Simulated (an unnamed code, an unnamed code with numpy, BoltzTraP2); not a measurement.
# How the level of theory moves the band edges of C (Diamond)

Which level of theory is worth its cost for the band edges of C (Diamond)?

Main program and level: unnamed code; DFT PBE, scalar-relativistic, plane waves, PAW, in the first sound run; inputs show where later runs differ.

## 1. Set-up

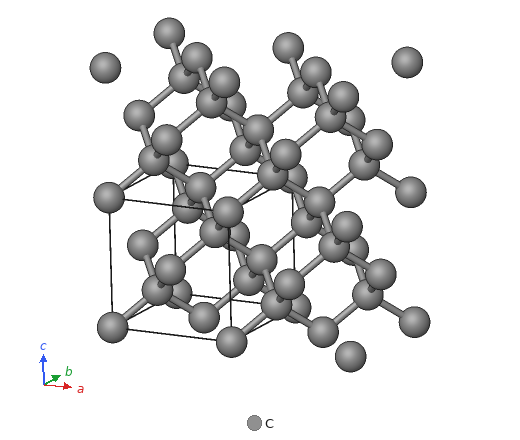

Start, viewed slightly off an axis; carbon grey. 2×1×2 cells are drawn. This picture shows the conventional cell, with its axes. Bonds to atoms that aren't drawn are left out. Some periodic images of atoms are drawn too.

## 2. Run at the given cell

The cell keeps its given size, so that the results do not carry the functional's error in volume. Symmetry or small forces leave the ions in place.

The input, input.yaml:

```yaml
crystal:
  lattice:
    - [0.0, 1.78337, 1.78337]
    - [1.78337, 0.0, 1.78337]
    - [1.78337, 1.78337, 0.0]
  atoms:
    - { symbol: C, position: [0.5, 0.5, 0.5] }
    - { symbol: C, position: [0.75, 0.75, 0.75] }
kpoints:
  mp_grid: { grid: [12, 12, 12] }
hamiltonian:
  xc: pbe
scf:
  occupations: { method: gaussian, width: 0.02 }
output:
  forces: true
  stress: true
  eigenvalues: true
  populations: true
```

Launch:

```
$ dft run input.yaml --threads 4 --pin off --max-ram 9216MiB --backend cpu --events-out ev --progress --plain --runs-dir out
```

Numbers of over 12 decimals in the logs are rounded to 6 here.

Log:

```text
Engine: dft, aarch64-unknown-linux-gnu
Pseudopotentials: kind: paw
Pseudopotential: C, paw, valence charge 4, recommended cutoff 420 eV (normal), C.paw
Functional definition: PBE
  parameter kappa = 0.804
  parameter beta = 0.066725
  exchange = pbe_x(kappa = kappa, mu = beta*pi^2/3)
  correlation = pbe_c(beta = beta)
Crystal: 2 atoms, lattice volume = 11.344 Å³
[...]
k-point 1: bands = ["-7.9703", "12.0887", "12.9927", "12.9927", "19.3331", "19.3331", "19.6249", "26.7612"]
  k-point 2: bands = ["-7.3960", "9.5581", "12.2903", "12.2903", "20.2512", "20.2512", "20.7088", "27.2417"]
  k-point 71: bands = ["1.3396", "1.3396", "4.9892", "4.9892", "23.9396", "23.9396", "25.6201", "25.6201"]
--- Löwdin populations: 2 sites ---
  site symbol       q [e]
     0      C      3.9861
     1      C      3.9861
  spilling = 0.003486 (of n_electrons = 8.000000)
[key lines of the parts left out:]
SCF converged after 6 iterations
Free energy (F): -501.615583 eV
Fermi energy:    15.396530 eV
P = ⅓ Tr σ = 1.7818 GPa (17.818 kbar)
```

The job ended after 0.46 s (4 threads of Arm Neoverse V1, shared host; peak memory 0.25 GiB).

Numbers from this step:

```
free energy                         : -501.6156 eV
pressure                            : 1.782 GPa
energy per atom                     : -250.8078 eV
volume per atom                     : 5.672 Å³
VBM k                               : 0, 0, 0
CBM k                               : 0, 0.3333, 0.3333
gap on the ground-state mesh        : 4.160 eV
direct gap on the ground-state mesh : 5.594 eV
```

At this level the gap is 4.16 eV on the k-mesh of the self-consistent run, which can miss the band edges.

## 3. Effective masses

Central differences along 13 directions give the curvature at each extremum. Two step lengths are used, which the caption names.

input.yaml, the sections that differ from step 2:

```yaml
scf:
  occupations: { method: gaussian, width: 0.01 }
  n_extra_bands: 8
output:
  eigenvalues: true
  eigenstates:
    kpoints:
      - [0.0, 0.362899977, 0.362899977]
      - [0.0, 0.365170635, 0.365170635]
      - [0.002270657, 0.362899977, 0.365170635]
      - [0.002270657, 0.365170635, 0.362899977]
      - [0.001605597, 0.364505574, 0.366111172]
      - [-0.001605597, 0.364505574, 0.362899977]
      - [0.001605597, 0.366111172, 0.364505574]
      - [-0.001605597, 0.362899977, 0.364505574]
      [... 98 more points cut here ...]
checkpoint:
  read: start.run
  write: ck
  compress: false
  write_wavefunctions: false
  write_every: 100000
# crystal, kpoints, hamiltonian: as in step 2
```

Log:

```text
Warning: checkpoint.read: basis.xc_grid differs: saved 2, current 1 (points along each axis for each point of the dense box; where the key is left out runs that use forces, runs that use the stress, dielectric runs by a finite field, finite-displacement phonons, runs of phonons.displacement_patterns under a GGA or a meta-GGA, phonons by method: dfpt, dielectric runs by the response, runs on support functions, runs on [...]
[...]
Fermi energy:    15.396557 eV
[...]
--- Band table (eV; the first three rows and the last of 72) ---
  k-point 0: bands = [-8.1626, 13.3165, 13.3165, 13.3165, 18.9104, 18.9104, 18.9104, 26.5945, ... 4 higher]
  k-point 1: bands = [-7.9703, 12.0887, 12.9927, 12.9927, 19.3331, 19.3331, 19.6249, 26.7612, ... 4 higher]
  k-point 2: bands = [-7.3960, 9.5581, 12.2903, 12.2903, 20.2512, 20.2512, 20.7088, 27.2417, ... 4 higher]
  k-point 71: bands = [1.3396, 1.3396, 4.9892, 4.9892, 23.9396, 23.9396, 25.6201, 25.6201, ... 4 higher]
[key lines of the parts left out:]
SCF converged after 6 iterations
Free energy (F): -501.615582 eV
```

Run time: 0.52 s. Hardware: 4 threads; peak memory 0.23 GiB; 1.5 s of CPU time.

Numbers from this step:

```yaml
gap: 4.136 eV
least_direct_gap_at_the_extrema: 5.594 eV
```

Principal masses from central differences at 0.008 and 0.03 1/Å; none where several bands meet, where no mass tensor could be fitted or where the gap at the point is too small for a parabola. Band extrema:

| band | point | k1 | k2 | k3 | valleys in the zone | degeneracy | E - E_VBM (eV) | direct gap there (eV) | m1 (m_e) | m2 (m_e) | m3 (m_e) | DOS mass of one valley (m_e) | conductivity mass (m_e) | non-parabolicity (1/eV) |
| --- | --- | --- | --- | --- | --- | --- | --- | --- | --- | --- | --- | --- | --- | --- |
| conduction | Γ-X 0.73 | 0 | 0.3629 | 0.3629 | 6 | 1 | 4.136 | 9.769 | 0.289 | 0.289 | 1.64 | 0.516 | 0.399 | - |
| valence | Γ | 0 | 0 | 0 | 1 | 3 | 0 | 5.594 | - | - | - | - | - | - |

The refined gap is 4.136 eV, 24 meV under the value on the ground-state mesh, which misses an extremum. The valence top is threefold here, which spin–orbit coupling would split.

## 4. Self-consistent run, LDA

This step: DFT LDA, scalar-relativistic, plane waves, PAW (unnamed code).

input.yaml, the sections that differ from step 3:

```yaml
hamiltonian:
  xc: lda
scf:
  occupations: { method: gaussian, width: 0.01 }
output:
  forces: true
  stress: true
  eigenvalues: true
  populations: true
  write_density: true
  write_potential: true
  elf: true
  volumetric_format: npy
# crystal, kpoints: as in step 3
# checkpoint: removed
```

Log:

```text
[...]
Crystal: 2 atoms, lattice volume = 11.344 Å³
Basis set: ecut = 420 eV, 229 PW (Γ)
Bands: 8, of which v1, the nominal top of the filled ones, is band 4 counted from 1 (3 counted from 0)
Symmetry: 48 space group operations
[...]
k-points: 72 of 1728
[...]
--- Stress (GPa, compression-positive) ---
      -13.091871       0.000000       0.000000
        0.000000     -13.091871       0.000000
        0.000000       0.000000     -13.091871
  P = ⅓ Tr σ = -13.0919 GPa (-130.919 kbar)
--- Band table (eV; the first three rows and the last of 72) ---
[...]
--- Löwdin populations: 2 sites ---
  site symbol       q [e]
     0      C      3.9871
     1      C      3.9871
  spilling = 0.003236 (of n_electrons = 8.000000)
[key lines of the parts left out:]
SCF converged after 6 iterations
Free energy (F): -485.971491 eV
Fermi energy:    15.125575 eV
```

Elapsed: 0.36 s, on 4 threads; peak memory 0.25 GiB; 0.92 s of CPU time.

This step gave:

| Item | Value |
| --- | --- |
| free energy | -485.9715 eV |
| pressure | -13.09 GPa |
| energy per atom | -242.9857 eV |
| gap on the ground-state mesh | 4.127 eV |
| direct gap on the ground-state mesh | 5.539 eV |

At this level the gap is 4.13 eV on the k-mesh of the self-consistent run, which can miss the band edges.

## 5. Effective masses, LDA

input.yaml, the sections that differ from step 4:

```yaml
scf:
  occupations: { method: gaussian, width: 0.01 }
  n_extra_bands: 8
output:
  eigenvalues: true
  eigenstates:
    kpoints:
      - [0.0, 0.364022773, 0.364022773]
      - [0.0, 0.36629343, 0.36629343]
      - [0.002270657, 0.364022773, 0.36629343]
      - [0.002270657, 0.36629343, 0.364022773]
      - [0.001605597, 0.36562837, 0.367233967]
      - [-0.001605597, 0.36562837, 0.364022773]
      - [0.001605597, 0.367233967, 0.36562837]
      - [-0.001605597, 0.364022773, 0.36562837]
      [... 98 more points cut here ...]
checkpoint:
  read: start.run
  write: ck
  compress: false
  write_wavefunctions: false
  write_every: 100000
# crystal, kpoints, hamiltonian: as in step 4
```

Log:

```text
[...]
Crystal: 2 atoms, lattice volume = 11.344 Å³
Basis set: ecut = 420 eV, 229 PW (Γ)
Bands: 12, of which v1, the nominal top of the filled ones, is band 4 counted from 1 (3 counted from 0)
Symmetry: 48 space group operations
[...]
k-points: 72 of 1728
[...]
Fermi energy:    15.125576 eV
[...]
--- Band table (eV; the first three rows and the last of 72) ---
  k-point 0: bands = [-8.2653, 13.0621, 13.0621, 13.0621, 18.6015, 18.6015, 18.6015, 26.5597, ... 4 higher]
  k-point 1: bands = [-8.0732, 11.8471, 12.7385, 12.7385, 19.0222, 19.0222, 19.3203, 26.6933, ... 4 higher]
  k-point 2: bands = [-7.4993, 9.3389, 12.0375, 12.0375, 19.9343, 19.9343, 20.4363, 27.0760, ... 4 higher]
  k-point 71: bands = [1.2757, 1.2757, 4.6972, 4.6972, 23.5067, 23.5067, 25.3743, 25.3743, ... 4 higher]
[key lines of the parts left out:]
SCF converged after 2 iterations
Free energy (F): -485.971491 eV
```

Run time: 0.49 s. Hardware: 4 threads; peak memory 0.23 GiB; 1.3 s of CPU time.

Numbers from this step:

| Property | Result |
| --- | --- |
| gap | 4.101 eV |
| least direct gap at the extrema | 5.539 eV |

Principal masses from central differences at 0.008 and 0.03 1/Å; none where several bands meet, where no mass tensor could be fitted or where the gap at the point is too small for a parabola. Band extrema:

| band | point | k1 | k2 | k3 | valleys in the zone | degeneracy | E - E_VBM (eV) | direct gap there (eV) | m1 (m_e) | m2 (m_e) | m3 (m_e) | DOS mass of one valley (m_e) | conductivity mass (m_e) | non-parabolicity (1/eV) |
| --- | --- | --- | --- | --- | --- | --- | --- | --- | --- | --- | --- | --- | --- | --- |
| conduction | Γ-X 0.73 | 0 | 0.364 | 0.364 | 6 | 1 | 4.101 | 9.741 | 0.291 | 0.291 | 1.66 | 0.521 | 0.402 | - |
| valence | Γ | 0 | 0 | 0 | 1 | 3 | 0 | 5.539 | - | - | - | - | - | - |

The gap goes from 4.14 eV at the first level to 4.10 eV.

## 6. Self-consistent run, PBEsol

This step: DFT PBEsol, scalar-relativistic, plane waves, PAW (unnamed code).

input.yaml, the sections that differ from step 5:

```yaml
hamiltonian:
  xc: pbesol
scf:
  occupations: { method: gaussian, width: 0.01 }
output:
  forces: true
  stress: true
  eigenvalues: true
  populations: true
# crystal, kpoints: as in step 5
# checkpoint: removed
```

Log:

```text
[...]
Crystal: 2 atoms, lattice volume = 11.344 Å³
Basis set: ecut = 420 eV, 229 PW (Γ), exchange–correlation on 36×36×36 points (8 copies of the dense FFT grid, shifted against one another)
Bands: 8, of which v1, the nominal top of the filled ones, is band 4 counted from 1 (3 counted from 0)
Symmetry: 48 space group operations
[...]
k-points: 72 of 1728
[...]
--- Stress (GPa, compression-positive) ---
       -4.800272       0.000000      -0.000000
        0.000000      -4.800272       0.000000
        0.000000      -0.000000      -4.800272
  P = ⅓ Tr σ = -4.8003 GPa (-48.003 kbar)
--- Band table (eV; the first three rows and the last of 72) ---
[...]
--- Löwdin populations: 2 sites ---
  site symbol       q [e]
     0      C      3.9872
     1      C      3.9872
  spilling = 0.003212 (of n_electrons = 8.000000)
[key lines of the parts left out:]
SCF converged after 6 iterations
Free energy (F): -493.334133 eV
Fermi energy:    15.310200 eV
```

Run time: 0.36 s. Hardware: 4 threads; peak memory 0.25 GiB; 0.92 s of CPU time.

Numbers from this step:

```yaml
free_energy: -493.3341 eV
pressure: -4.800 GPa
energy_per_atom: -246.6671 eV
gap_on_the_ground_state_mesh: 4.040 eV
direct_gap_on_the_ground_state_mesh: 5.540 eV
```

Against step 2 (now PBEsol and smearing width 0.01 eV), the gap on the ground-state mesh goes from 4.16 to 4.04 eV.

## 7. Effective masses, PBEsol

input.yaml, the sections that differ from step 6:

```yaml
scf:
  occupations: { method: gaussian, width: 0.01 }
  n_extra_bands: 8
output:
  eigenvalues: true
  eigenstates:
    kpoints:
      - [0.0, 0.367020809, 0.367020809]
      - [0.0, 0.369291466, 0.369291466]
      - [0.002270657, 0.367020809, 0.369291466]
      - [0.002270657, 0.369291466, 0.367020809]
      - [0.001605597, 0.368626406, 0.370232003]
      - [-0.001605597, 0.368626406, 0.367020809]
      - [0.001605597, 0.370232003, 0.368626406]
      - [-0.001605597, 0.367020809, 0.368626406]
      [... 98 more points cut here ...]
checkpoint:
  read: start.run
  write: ck
  compress: false
  write_wavefunctions: false
  write_every: 100000
# crystal, kpoints, hamiltonian: as in step 6
```

Log:

```text
[...]
Crystal: 2 atoms, lattice volume = 11.344 Å³
Basis set: ecut = 420 eV, 229 PW (Γ)
Bands: 12, of which v1, the nominal top of the filled ones, is band 4 counted from 1 (3 counted from 0)
Symmetry: 48 space group operations
[...]
k-points: 72 of 1728
[...]
Fermi energy:    15.310201 eV
[...]
--- Band table (eV; the first three rows and the last of 72) ---
  k-point 0: bands = [-8.2317, 13.2901, 13.2901, 13.2901, 18.8301, 18.8301, 18.8301, 26.6025, ... 4 higher]
  k-point 1: bands = [-8.0389, 12.0540, 12.9634, 12.9634, 19.2557, 19.2557, 19.5491, 26.7588, ... 4 higher]
  k-point 2: bands = [-7.4630, 9.5120, 12.2568, 12.2568, 20.1763, 20.1763, 20.6383, 27.2061, ... 4 higher]
  k-point 71: bands = [1.3311, 1.3311, 4.8734, 4.8734, 23.7490, 23.7490, 25.5758, 25.5758, ... 4 higher]
[key lines of the parts left out:]
SCF converged after 6 iterations
Free energy (F): -493.334133 eV
```

It took 0.54 s on 4 threads; peak memory 0.23 GiB; 1.5 s of CPU time.

Numbers from this step:

| Quantity | Value |
| --- | --- |
| gap | 4.008 eV |
| least direct gap at the extrema | 5.54 eV |

Principal masses from central differences at 0.008 and 0.03 1/Å; none where several bands meet, where no mass tensor could be fitted or where the gap at the point is too small for a parabola. Band extrema:

| band | point | k1 | k2 | k3 | valleys in the zone | degeneracy | E - E_VBM (eV) | direct gap there (eV) | m1 (m_e) | m2 (m_e) | m3 (m_e) | DOS mass of one valley (m_e) | conductivity mass (m_e) | non-parabolicity (1/eV) |
| --- | --- | --- | --- | --- | --- | --- | --- | --- | --- | --- | --- | --- | --- | --- |
| conduction | Γ-X 0.73 | 0 | 0.367 | 0.367 | 6 | 1 | 4.008 | 9.716 | 0.286 | 0.286 | 1.61 | 0.51 | 0.395 | - |
| valence | Γ | 0 | 0 | 0 | 1 | 3 | 0 | 5.54 | - | - | - | - | - | - |

The gap goes from 4.14 eV at the first level to 4.01 eV.

## 8. Ground state, r2SCAN

The same cell under r2SCAN, with the cutoff that its files recommend.

This step: DFT r2SCAN, scalar-relativistic, plane waves, PAW (unnamed code).

input.yaml, the sections that differ from step 7:

```yaml
hamiltonian:
  xc: r2scan
scf:
  occupations: { method: gaussian, width: 0.01 }
output:
  forces: true
  stress: true
  eigenvalues: true
  populations: true
# crystal, kpoints: as in step 7
# checkpoint: removed
```

Log:

```text
[...]
Crystal: 2 atoms, lattice volume = 11.344 Å³
Basis set: ecut = 500 eV, 283 PW (Γ), exchange–correlation on 80×80×80 points (64 copies of the dense FFT grid, shifted against one another)
Bands: 8, of which v1, the nominal top of the filled ones, is band 4 counted from 1 (3 counted from 0)
Symmetry: 48 space group operations
[...]
k-points: 72 of 1728
[...]
--- Stress (GPa, compression-positive) ---
       -2.421030      -0.000000       0.000000
        0.000000      -2.421030       0.000000
       -0.000000       0.000000      -2.421030
  P = ⅓ Tr σ = -2.4210 GPa (-24.210 kbar)
--- Band table (eV; the first three rows and the last of 72) ---
[...]
--- Löwdin populations: 2 sites ---
  site symbol       q [e]
     0      C      3.9849
     1      C      3.9849
  spilling = 0.003777 (of n_electrons = 8.000000)
[key lines of the parts left out:]
SCF converged after 6 iterations
Free energy (F): -503.111061 eV
Fermi energy:    15.474554 eV
```

Wall time 0.6 s (4 threads); peak memory 0.29 GiB; 1.7 s of CPU time.

Numbers from this step:

```yaml
free_energy: -503.1111 eV
pressure: -2.421 GPa
energy_per_atom: -251.5555 eV
gap_on_the_ground_state_mesh: 4.372 eV
direct_gap_on_the_ground_state_mesh: 5.880 eV
```

Against step 6 (now r2SCAN and cutoff 500 eV), the gap on the ground-state mesh goes from 4.04 to 4.37 eV, the pressure goes from -4.80 GPa to -2.42 GPa and the direct gap on the ground-state mesh goes from 5.54 eV to 5.88 eV. The gap moves the expected way: in the generalised Kohn-Sham scheme the meta-GGA's τ-dependent potential widens gaps.

## 9. Effective masses, r2SCAN

input.yaml, the sections that differ from step 8:

```yaml
scf:
  occupations: { method: gaussian, width: 0.01 }
  n_extra_bands: 8
output:
  eigenvalues: true
  eigenstates:
    kpoints:
      - [0.0, 0.361728775, 0.361728775]
      - [0.0, 0.363999432, 0.363999432]
      - [0.002270657, 0.361728775, 0.363999432]
      - [0.002270657, 0.363999432, 0.361728775]
      - [0.001605597, 0.363334372, 0.364939969]
      - [-0.001605597, 0.363334372, 0.361728775]
      - [0.001605597, 0.364939969, 0.363334372]
      - [-0.001605597, 0.361728775, 0.363334372]
      [... 98 more points cut here ...]
checkpoint:
  read: start.run
  write: ck
  compress: false
  write_wavefunctions: false
  write_every: 100000
# crystal, kpoints, hamiltonian: as in step 8
```

Log:

```text
[...]
Crystal: 2 atoms, lattice volume = 11.344 Å³
Basis set: ecut = 500 eV, 283 PW (Γ), exchange–correlation on 80×80×80 points (64 copies of the dense FFT grid, shifted against one another)
Bands: 12, of which v1, the nominal top of the filled ones, is band 4 counted from 1 (3 counted from 0)
Symmetry: 48 space group operations
[...]
k-points: 72 of 1728
[...]
Fermi energy:    15.474557 eV
[...]
--- Band table (eV; the first three rows and the last of 72) ---
  k-point 0: bands = [-9.3844, 13.2884, 13.2884, 13.2884, 19.1685, 19.1685, 19.1685, 27.0618, ... 4 higher]
  k-point 1: bands = [-9.1837, 11.9780, 12.9457, 12.9457, 19.6184, 19.6184, 19.9270, 27.2690, ... 4 higher]
  k-point 2: bands = [-8.5841, 9.2917, 12.2024, 12.2024, 20.5955, 20.5955, 21.0490, 27.8673, ... 4 higher]
  k-point 71: bands = [0.4923, 0.4923, 4.5913, 4.5913, 24.5584, 24.5584, 26.2071, 26.2071, ... 4 higher]
[key lines of the parts left out:]
SCF converged after 2 iterations
Free energy (F): -503.111061 eV
```

Run time: 0.75 s. Hardware: 4 threads; peak memory 0.26 GiB.

This step gave:

```yaml
gap: 4.349 eV
least_direct_gap_at_the_extrema: 5.880 eV
```

Principal masses from central differences at 0.008 and 0.03 1/Å; none where several bands meet, where no mass tensor could be fitted or where the gap at the point is too small for a parabola. Band extrema:

| band | point | k1 | k2 | k3 | valleys in the zone | degeneracy | E - E_VBM (eV) | direct gap there (eV) | m1 (m_e) | m2 (m_e) | m3 (m_e) | DOS mass of one valley (m_e) | conductivity mass (m_e) | non-parabolicity (1/eV) |
| --- | --- | --- | --- | --- | --- | --- | --- | --- | --- | --- | --- | --- | --- | --- |
| conduction | Γ-X 0.72 | 0 | 0.3617 | 0.3617 | 6 | 1 | 4.349 | 10.28 | 0.28 | 0.28 | 1.64 | 0.505 | 0.387 | - |
| valence | Γ | 0 | 0 | 0 | 1 | 3 | 0 | 5.88 | - | - | - | - | - | - |

The gap goes from 4.14 eV at the first level to 4.35 eV.

## 10. The levels side by side

This step: a comparison of the levels above (unnamed code with numpy post-processing).

Conductivity masses. Electrons: from the curvature at the edge. Holes: thermal values at 300 K, over all valleys and branches. CPU times add up the ground-state, band and mass runs of each level on shared hosts; where the first level's ground state is a relaxation, they do not compare like with like.

| level | gap (eV) | VBM | CBM | electron conductivity mass (mₑ) | hole conductivity mass (mₑ) | CPU (s) |
| --- | --- | --- | --- | --- | --- | --- |
| PBE, PAW | 4.136 | Γ | Γ–X at 0.73 | 0.399 | 0.439 | 7 |
| LDA, PAW | 4.101 | Γ | Γ–X at 0.73 | 0.402 | 0.444 | 7 |
| PBEsol, PAW | 4.008 | Γ | Γ–X at 0.73 | 0.395 | 0.436 | 8 |
| r2SCAN, PAW | 4.349 | Γ | Γ–X at 0.72 | 0.387 | 0.409 | 12 |

## 11. Outcome

```yaml
pbe_paw: gap 4.14 eV, Γ to Γ–X at 0.73, electron conductivity mass 0.399 mₑ
lda_paw: gap 4.10 eV, Γ to Γ–X at 0.73, electron conductivity mass 0.402 mₑ
pbesol_paw: gap 4.01 eV, Γ to Γ–X at 0.73, electron conductivity mass 0.395 mₑ
r2scan_paw: gap 4.35 eV, Γ to Γ–X at 0.72, electron conductivity mass 0.387 mₑ
```

The electron mass stays between 0.387 and 0.402 mₑ. At the common cell the levels leave pressures from -13.1 to 1.8 GPa; each relaxed on its own would give another gap. Every level here is semilocal, and such functionals tend to give gaps that are too small, so their spread is no measure of the error. All levels share one cell, so the differences come from the level of theory, with the cutoffs and files that go with it.

[Launcher and loader lines and one remark on files are left out of these logs.]

[Logs are printed without paths, hosts, clocks, repeated set-up lines and the standing remarks that a program may print on its own settings, such as how far it seeks lower states.]

[Hosts, paths, dates, database ids (printed as entryN), source tags and the programs' standing remarks are cut or masked in the printed files.]
